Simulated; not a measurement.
# Ca interstitial in CaF₂: how the atoms around it move

A Ca interstitial in CaF₂, a crystal with space group Fm3̄m: neutral, in a supercell of 82 atoms whose total spin moment was set to 2 μB. The atoms were relaxed with PBEsol.

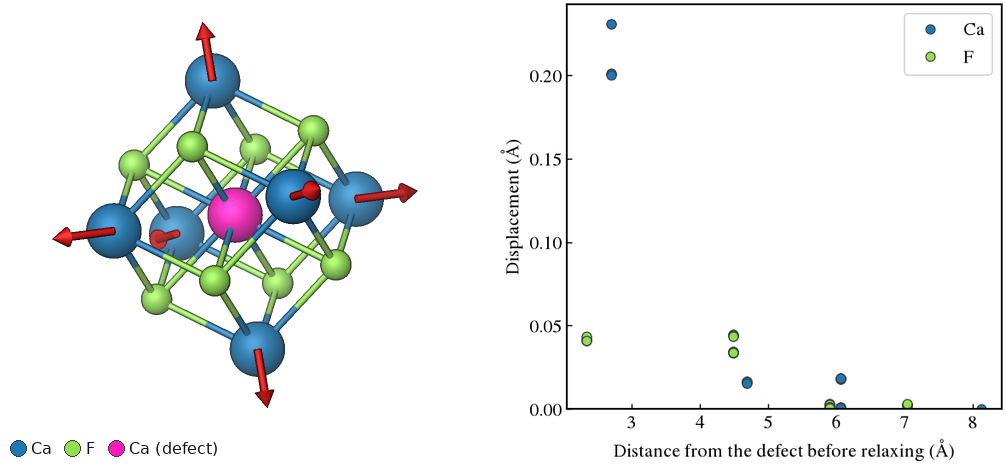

Left: the surroundings of the defect before relaxing, with arrows 6 times as long as the displacements. Right: how far each other atom moves.

The nearest neighbours of the Ca atom are eight F. Their distance from it shrinks from 2.35 to 2.32 Å on average. The largest displacement of another atom is 0.23 Å; beyond 5.7 Å, half the shortest distance between a defect and its periodic image, no atom moves by more than 0.02 Å.

The run (relaxation of atoms, PBEsol, spin-polarised, Ca14F27, 82 atoms, k-mesh 1×1×1, cutoff 420 eV) took 11 min on 4 threads of Arm Neoverse V1, shared host.
